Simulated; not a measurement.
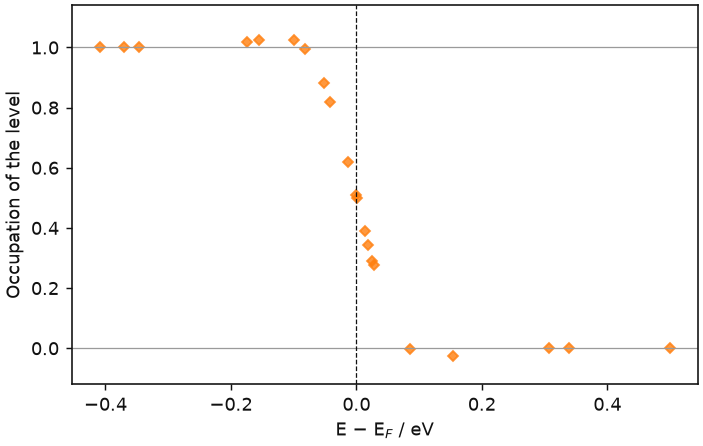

Occupations of the one-electron levels of the k mesh against their energy, from a run on HfCd, space group P4/nmm, 4 atoms in the cell, with the program.

> Which smearing scheme was used (Fermi-Dirac, Gaussian, Methfessel-Paxton or cold), and about what width?

Methfessel-Paxton smearing with a width of 0.1 eV. The occupations overshoot on both sides, up to 1.025 below the Fermi level and down to −0.026 above it; for the first-order scheme these extremes (±0.035) lie 1.22 widths, here 0.12 eV, from the Fermi level.

Run time: the run behind this (4 atoms in its input) took 48 s on one thread of Arm Neoverse V1. The host was shared, and the program was a development build.
